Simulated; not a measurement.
# A scaling study of G0W0 on InHO2 (Pnnm), part 2 of 2

Aim: time one G0W0 calculation on InHO2 (Pnnm) in larger cells, without symmetry and on fewer threads.

G0W0 on LDA, plane waves, PAW. Known limits of the many-body steps: not at the basis limit; no spin-orbit coupling; coarse k mesh.

So far. Step 7 (8 threads, 2×2×4 mesh): Against the run with 2×2×4 mesh, 82 empty bands, screening to 60 eV, the gap moves by +0.000 eV. Step 8 (16 atoms (1×1×2 cells), 2×2×2 mesh): The gap on the mesh goes from 1.93 eV to 3.18 eV, a correction of +1.24 eV. Between the two edge states, bare exchange in place of the xc potential would open the gap by 9.65 eV, and correlation takes back 8.40 eV.

### 9. 32 atoms (2×1×2 cells), 1×2×2 mesh

input.yaml

```yaml
crystal:
  lattice:
    - [9.04786544, 0.0, 0.0]
    - [0.0, 5.28057867, 0.0]
    - [0.0, 0.0, 6.57701078]
  atoms:
    - { symbol: In, position: [0.25, 0.5, 0.25] }
    - { symbol: In, position: [0.0, 0.0, 0.0] }
    - { symbol: H, position: [0.25, 0.0, 0.25] }
    - { symbol: H, position: [0.0, 0.5, 0.0] }
    - { symbol: O, position: [0.139827965, 0.86936863, 0.25] }
    - { symbol: O, position: [0.360172035, 0.13063137, 0.25] }
    - { symbol: O, position: [0.110172035, 0.36936863, 0.0] }
    - { symbol: O, position: [0.389827965, 0.63063137, 0.0] }
    - { symbol: In, position: [0.25, 0.5, 0.75] }
    - { symbol: In, position: [0.0, 0.0, 0.5] }
    - { symbol: H, position: [0.25, 0.0, 0.75] }
    - { symbol: H, position: [0.0, 0.5, 0.5] }
    - { symbol: O, position: [0.139827965, 0.86936863, 0.75] }
    - { symbol: O, position: [0.360172035, 0.13063137, 0.75] }
    - { symbol: O, position: [0.110172035, 0.36936863, 0.5] }
    - { symbol: O, position: [0.389827965, 0.63063137, 0.5] }
    - { symbol: In, position: [0.75, 0.5, 0.25] }
    - { symbol: In, position: [0.5, 0.0, 0.0] }
    - { symbol: H, position: [0.75, 0.0, 0.25] }
    - { symbol: H, position: [0.5, 0.5, 0.0] }
    - { symbol: O, position: [0.639827965, 0.86936863, 0.25] }
    - { symbol: O, position: [0.860172035, 0.13063137, 0.25] }
    - { symbol: O, position: [0.610172035, 0.36936863, 0.0] }
    - { symbol: O, position: [0.889827965, 0.63063137, 0.0] }
    - { symbol: In, position: [0.75, 0.5, 0.75] }
    - { symbol: In, position: [0.5, 0.0, 0.5] }
    - { symbol: H, position: [0.75, 0.0, 0.75] }
    - { symbol: H, position: [0.5, 0.5, 0.5] }
    - { symbol: O, position: [0.639827965, 0.86936863, 0.75] }
    - { symbol: O, position: [0.860172035, 0.13063137, 0.75] }
    - { symbol: O, position: [0.610172035, 0.36936863, 0.5] }
    - { symbol: O, position: [0.889827965, 0.63063137, 0.5] }
kpoints:
  mp_grid: { grid: [1, 2, 2] }
hamiltonian:
  xc: lda
scf:
  occupations: { method: fixed }
gw:
  n_empty_bands: 328
  ecut_chi: 60.0
  qp_bands: [v1, c1]
  qp_kpoints: band_edges
  screening: { model: contour_deformation }
```

Started as:

```
dft run input.yaml --threads 16 --pin off --max-ram 36864MiB --backend cpu --events-out ev --progress --plain --runs-dir out
```

Numbers of over 12 decimals in the logs are rounded to 6 here.

Log:

```text
[...]
Crystal: 32 atoms, lattice volume = 314.236 Å³
Basis set: ecut = 420 eV, 6151 PW (Γ)
Bands: 136, of which v1, the nominal top of the filled ones, is band 104 counted from 1 (103 counted from 0)
Symmetry: 32 space group operations
[...]
k-points: 4
[...]
1   104      7.0864   -26.8163     4.9893   -21.6935  0.7447     6.9524     6.9528  root
     1   105     11.2207   -14.0657    -3.4531   -18.8937  0.7898    12.6648    12.5956  root
     2   104      7.1917   -27.1933     4.8683   -22.1571  0.7468     7.0232     7.0238  root
     2   105     11.9898   -13.8439    -3.5942   -18.8780  0.7857    13.5105    13.4297  root
     3   104      6.9261   -26.7432     5.0241   -21.5178  0.7438     6.7237     6.7247  root
     3   105     12.9171   -13.7644    -3.9969   -19.3491  0.7808    14.6237    14.5049  root ?
[key lines of the parts left out:]
SCF converged after 7 iterations
Free energy (F): -52673.071392 eV
Fermi energy:    7.225436 eV
```

The job ended after 18 s (16 threads of Arm Neoverse V2, shared host; peak memory 2.6 GiB).

This step gave:

| Property | Result |
| --- | --- |
| bands summed | 432 |
| RPA ε∞ on this mesh (eigenvalues) | 4.800, 5.333, 5.780 |
| plane waves in the screening matrix | 329 |
| G0W0 gap on the mesh | 3.180 eV |
| k of the valence top | 0, 0, 0 |
| k of the conduction bottom | 0, 0, 0 |
| starting gap on the mesh | 1.935 eV |
| least direct G0W0 gap on the computed points | 3.180 eV |

The gap on the mesh goes from 1.93 eV to 3.18 eV, a correction of +1.25 eV. Between the two edge states, bare exchange in place of the xc potential would open the gap by 9.65 eV, and correlation takes back 8.40 eV.

### 10. 64 atoms (2×2×2 cells), 1×1×2 mesh

input.yaml

```yaml
crystal:
  lattice:
    - [9.04786544, 0.0, 0.0]
    - [0.0, 10.56115734, 0.0]
    - [0.0, 0.0, 6.57701078]
  atoms:
    - { symbol: In, position: [0.25, 0.25, 0.25] }
    - { symbol: In, position: [0.0, 0.0, 0.0] }
    - { symbol: H, position: [0.25, 0.0, 0.25] }
    - { symbol: H, position: [0.0, 0.25, 0.0] }
    - { symbol: O, position: [0.139827965, 0.434684315, 0.25] }
    - { symbol: O, position: [0.360172035, 0.065315685, 0.25] }
    - { symbol: O, position: [0.110172035, 0.184684315, 0.0] }
    - { symbol: O, position: [0.389827965, 0.315315685, 0.0] }
    - { symbol: In, position: [0.25, 0.25, 0.75] }
    - { symbol: In, position: [0.0, 0.0, 0.5] }
    - { symbol: H, position: [0.25, 0.0, 0.75] }
    - { symbol: H, position: [0.0, 0.25, 0.5] }
    - { symbol: O, position: [0.139827965, 0.434684315, 0.75] }
    - { symbol: O, position: [0.360172035, 0.065315685, 0.75] }
    - { symbol: O, position: [0.110172035, 0.184684315, 0.5] }
    - { symbol: O, position: [0.389827965, 0.315315685, 0.5] }
    - { symbol: In, position: [0.25, 0.75, 0.25] }
    - { symbol: In, position: [0.0, 0.5, 0.0] }
    - { symbol: H, position: [0.25, 0.5, 0.25] }
    - { symbol: H, position: [0.0, 0.75, 0.0] }
    - { symbol: O, position: [0.139827965, 0.934684315, 0.25] }
    - { symbol: O, position: [0.360172035, 0.565315685, 0.25] }
    - { symbol: O, position: [0.110172035, 0.684684315, 0.0] }
    - { symbol: O, position: [0.389827965, 0.815315685, 0.0] }
    - { symbol: In, position: [0.25, 0.75, 0.75] }
    - { symbol: In, position: [0.0, 0.5, 0.5] }
    - { symbol: H, position: [0.25, 0.5, 0.75] }
    - { symbol: H, position: [0.0, 0.75, 0.5] }
    - { symbol: O, position: [0.139827965, 0.934684315, 0.75] }
    - { symbol: O, position: [0.360172035, 0.565315685, 0.75] }
    - { symbol: O, position: [0.110172035, 0.684684315, 0.5] }
    - { symbol: O, position: [0.389827965, 0.815315685, 0.5] }
    - { symbol: In, position: [0.75, 0.25, 0.25] }
    - { symbol: In, position: [0.5, 0.0, 0.0] }
    - { symbol: H, position: [0.75, 0.0, 0.25] }
    - { symbol: H, position: [0.5, 0.25, 0.0] }
    - { symbol: O, position: [0.639827965, 0.434684315, 0.25] }
    - { symbol: O, position: [0.860172035, 0.065315685, 0.25] }
    - { symbol: O, position: [0.610172035, 0.184684315, 0.0] }
    - { symbol: O, position: [0.889827965, 0.315315685, 0.0] }
    - { symbol: In, position: [0.75, 0.25, 0.75] }
    - { symbol: In, position: [0.5, 0.0, 0.5] }
    - { symbol: H, position: [0.75, 0.0, 0.75] }
    - { symbol: H, position: [0.5, 0.25, 0.5] }
    - { symbol: O, position: [0.639827965, 0.434684315, 0.75] }
    - { symbol: O, position: [0.860172035, 0.065315685, 0.75] }
    - { symbol: O, position: [0.610172035, 0.184684315, 0.5] }
    - { symbol: O, position: [0.889827965, 0.315315685, 0.5] }
    - { symbol: In, position: [0.75, 0.75, 0.25] }
    - { symbol: In, position: [0.5, 0.5, 0.0] }
    - { symbol: H, position: [0.75, 0.5, 0.25] }
    - { symbol: H, position: [0.5, 0.75, 0.0] }
    - { symbol: O, position: [0.639827965, 0.934684315, 0.25] }
    - { symbol: O, position: [0.860172035, 0.565315685, 0.25] }
    - { symbol: O, position: [0.610172035, 0.684684315, 0.0] }
    - { symbol: O, position: [0.889827965, 0.815315685, 0.0] }
    - { symbol: In, position: [0.75, 0.75, 0.75] }
    - { symbol: In, position: [0.5, 0.5, 0.5] }
    - { symbol: H, position: [0.75, 0.5, 0.75] }
    - { symbol: H, position: [0.5, 0.75, 0.5] }
    - { symbol: O, position: [0.639827965, 0.934684315, 0.75] }
    - { symbol: O, position: [0.860172035, 0.565315685, 0.75] }
    - { symbol: O, position: [0.610172035, 0.684684315, 0.5] }
    - { symbol: O, position: [0.889827965, 0.815315685, 0.5] }
kpoints:
  mp_grid: { grid: [1, 1, 2] }
hamiltonian:
  xc: lda
scf:
  occupations: { method: fixed }
gw:
  n_empty_bands: 656
  ecut_chi: 60.0
  qp_bands: [v1, c1]
  qp_kpoints: band_edges
  screening: { model: contour_deformation }
```

Log:

```text
[...]
Crystal: 64 atoms, lattice volume = 628.472 Å³
Basis set: ecut = 420 eV, 12273 PW (Γ)
Bands: 272, of which v1, the nominal top of the filled ones, is band 208 counted from 1 (207 counted from 0)
Symmetry: 64 space group operations
[...]
k-points: 2
[...]
k-point 1: bands = [... 204 lower, 7.0446, 7.0446, 7.0864, 7.0864, 11.2207, 11.2207, 12.9171, 12.9171, ... 60 higher]
[...]
0   208      7.2254   -27.3974     4.8793   -22.3372  0.7474     7.0438     7.0445  root
     0   209      9.1602   -12.4407    -3.5247   -17.0294  0.8059    10.2549    10.2241  root
     1   208      7.0864   -26.8163     4.9896   -21.6935  0.7447     6.9527     6.9531  root
     1   209     11.2207   -14.0657    -3.4527   -18.8937  0.7898    12.6652    12.5959  root
[key lines of the parts left out:]
SCF converged after 7 iterations
Free energy (F): -105346.142784 eV
Fermi energy:    7.225429 eV
```

Wall time 59 s (16 threads); peak memory 5.4 GiB; 12 min of CPU time.

This step gave:

```
bands summed                                 : 864
RPA ε∞ on this mesh (eigenvalues)            : 4.800, 5.333, 5.780
plane waves in the screening matrix          : 655
G0W0 gap on the mesh                         : 3.180 eV
k of the valence top                         : 0, 0, 0
k of the conduction bottom                   : 0, 0, 0
starting gap on the mesh                     : 1.935 eV
least direct G0W0 gap on the computed points : 3.180 eV
```

The gap on the mesh goes from 1.93 eV to 3.18 eV, a correction of +1.24 eV. Between the two edge states, bare exchange in place of the xc potential would open the gap by 9.65 eV, and correlation takes back 8.40 eV.

### 11. 128 atoms (2×2×4 cells), 1×1×1 mesh

input.yaml

```yaml
crystal:
  lattice:
    - [9.04786544, 0.0, 0.0]
    - [0.0, 10.56115734, 0.0]
    - [0.0, 0.0, 13.15402156]
  atoms:
    - { symbol: In, position: [0.25, 0.25, 0.125] }
    - { symbol: In, position: [0.0, 0.0, 0.0] }
    - { symbol: H, position: [0.25, 0.0, 0.125] }
    - { symbol: H, position: [0.0, 0.25, 0.0] }
    - { symbol: O, position: [0.139827965, 0.434684315, 0.125] }
    - { symbol: O, position: [0.360172035, 0.065315685, 0.125] }
    - { symbol: O, position: [0.110172035, 0.184684315, 0.0] }
    - { symbol: O, position: [0.389827965, 0.315315685, 0.0] }
    - { symbol: In, position: [0.25, 0.25, 0.375] }
    - { symbol: In, position: [0.0, 0.0, 0.25] }
    - { symbol: H, position: [0.25, 0.0, 0.375] }
    - { symbol: H, position: [0.0, 0.25, 0.25] }
    - { symbol: O, position: [0.139827965, 0.434684315, 0.375] }
    - { symbol: O, position: [0.360172035, 0.065315685, 0.375] }
    - { symbol: O, position: [0.110172035, 0.184684315, 0.25] }
    - { symbol: O, position: [0.389827965, 0.315315685, 0.25] }
    - { symbol: In, position: [0.25, 0.25, 0.625] }
    - { symbol: In, position: [0.0, 0.0, 0.5] }
    - { symbol: H, position: [0.25, 0.0, 0.625] }
    - { symbol: H, position: [0.0, 0.25, 0.5] }
    - { symbol: O, position: [0.139827965, 0.434684315, 0.625] }
    - { symbol: O, position: [0.360172035, 0.065315685, 0.625] }
    - { symbol: O, position: [0.110172035, 0.184684315, 0.5] }
    - { symbol: O, position: [0.389827965, 0.315315685, 0.5] }
    - { symbol: In, position: [0.25, 0.25, 0.875] }
    - { symbol: In, position: [0.0, 0.0, 0.75] }
    - { symbol: H, position: [0.25, 0.0, 0.875] }
    - { symbol: H, position: [0.0, 0.25, 0.75] }
    - { symbol: O, position: [0.139827965, 0.434684315, 0.875] }
    - { symbol: O, position: [0.360172035, 0.065315685, 0.875] }
[... 92 atom lines left out ...]
    - { symbol: H, position: [0.75, 0.5, 0.875] }
    - { symbol: H, position: [0.5, 0.75, 0.75] }
    - { symbol: O, position: [0.639827965, 0.934684315, 0.875] }
    - { symbol: O, position: [0.860172035, 0.565315685, 0.875] }
    - { symbol: O, position: [0.610172035, 0.684684315, 0.75] }
    - { symbol: O, position: [0.889827965, 0.815315685, 0.75] }
kpoints:
  mp_grid: { grid: [1, 1, 1] }
hamiltonian:
  xc: lda
scf:
  occupations: { method: fixed }
gw:
  n_empty_bands: 1312
  ecut_chi: 60.0
  qp_bands: [v1, c1]
  qp_kpoints: band_edges
  screening: { model: contour_deformation }
```

Log:

```text
[...]
Crystal: 128 atoms, lattice volume = 1256.945 Å³
Basis set: ecut = 420 eV, 24599 PW (Γ)
Bands: 544, of which v1, the nominal top of the filled ones, is band 416 counted from 1 (415 counted from 0)
Symmetry: 128 space group operations
[...]
k-points: 1
[...]
--- Band table (eV) ---
  k-point 0: bands = [... 412 lower, 7.1530, 7.1917, 7.1917, 7.2254, 9.1602, 11.2207, 11.2207, 11.8525, ... 124 higher]
[...]
gw.qp_kpoints: band_edges: 1 of 1 stored k-point solved, in 1 pass; an edge of the gap read off the rows below is read off those points alone
[...]
0   416      7.2254   -27.3974     4.8794   -22.3372  0.7474     7.0439     7.0446  root
     0   417      9.1602   -12.4407    -3.5258   -17.0294  0.8059    10.2537    10.2231  root
[key lines of the parts left out:]
SCF converged after 7 iterations
Free energy (F): -210692.285568 eV
Fermi energy:    7.225429 eV
```

It took 2.9 min on 16 threads; peak memory 12 GiB.

Numbers from this step:

```
bands summed                                 : 1728
RPA ε∞ on this mesh (eigenvalues)            : 4.800, 5.333, 5.780
plane waves in the screening matrix          : 1339
G0W0 gap on the mesh                         : 3.178 eV
k of the valence top                         : 0, 0, 0
k of the conduction bottom                   : 0, 0, 0
starting gap on the mesh                     : 1.935 eV
least direct G0W0 gap on the computed points : 3.178 eV
```

The gap on the mesh goes from 1.93 eV to 3.18 eV, a correction of +1.24 eV. Between the two edge states, bare exchange in place of the xc potential would open the gap by 9.65 eV, and correlation takes back 8.41 eV.

### 12. The runs together

A supercell on the folded mesh samples the same points as the primitive cell, so the gap should stay. Times are wall times on shared hardware, named with each run.

```tsv
run	mesh	irreducible k	bands	screening plane waves	threads	gap (eV)	time	CPU time	host memory (GiB)
8 atoms (1×1×1 cells)	2×2×4	12	108	75	16	3.179	2.9 s	30 s	0.65
no symmetry	2×2×4	12	108	75	16	3.179	3.5 s	37 s	0.93
1 thread	2×2×4	12	108	75	1	3.179	20 s	20 s	0.32
2 threads	2×2×4	12	108	75	2	3.179	10 s	20 s	0.34
4 threads	2×2×4	12	108	75	4	3.179	6.3 s	22 s	0.41
8 threads	2×2×4	12	108	75	8	3.179	3.8 s	24 s	0.53
16 atoms (1×1×2 cells)	2×2×2	8	216	159	16	3.179	7.2 s	96 s	1.4
32 atoms (2×1×2 cells)	1×2×2	4	432	329	16	3.180	18 s	4 min	2.6
64 atoms (2×2×2 cells)	1×1×2	2	864	655	16	3.180	59 s	12 min	5.4
128 atoms (2×2×4 cells)	1×1×1	1	1728	1339	16	3.178	2.9 min	45 min	12
```

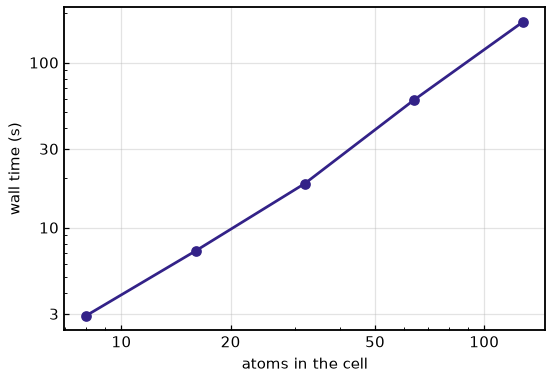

Wall time against the size of the cell.

### 13. Results

```json
{"8 atoms (1×1×1 cells)": "2.9 s, gap 3.18 eV", "no symmetry": "3.5 s, gap 3.18 eV", "1 thread": "20 s, gap 3.18 eV", "2 threads": "10 s, gap 3.18 eV", "4 threads": "6.3 s, gap 3.18 eV", "8 threads": "3.8 s, gap 3.18 eV", "16 atoms (1×1×2 cells)": "7.2 s, gap 3.18 eV", "32 atoms (2×1×2 cells)": "18 s, gap 3.18 eV", "64 atoms (2×2×2 cells)": "59 s, gap 3.18 eV", "128 atoms (2×2×4 cells)": "2.9 min, gap 3.18 eV"}
```

What this shows: From 8 to 128 atoms the gap stays within 0.001 eV, while the time grows 60-fold. Over the last step it grows as about the power 1.6 of the size; fewer k points offset part of the fourth-power cost of the screening. Without symmetry the mesh holds 12 points in place of 12, the time changes by less than twofold and the gap changes by +0.000 eV. Going from 1 to 16 threads speeds the run 6.9-fold, an efficiency of about 43 %. The host was shared, so single times are good to a factor of about two.

[Paths, hosts, dates, memory and timing lines, banners, echoed tables and standing remarks are left out of the program output.]

[Logs are printed without paths, hosts, clocks, repeated set-up lines and the standing remarks that a program may print on its own settings, such as how far it seeks lower states.]

[Runs of the session that timed out or met a known fault of the program may be left out.]

[Cells called generated may have been cut or substituted from an entry of the Crystallography Open Database or the Materials Project.]

[Hosts, paths, dates, database ids (printed as entryN), source tags and the programs' standing remarks are cut or masked in the printed files.]
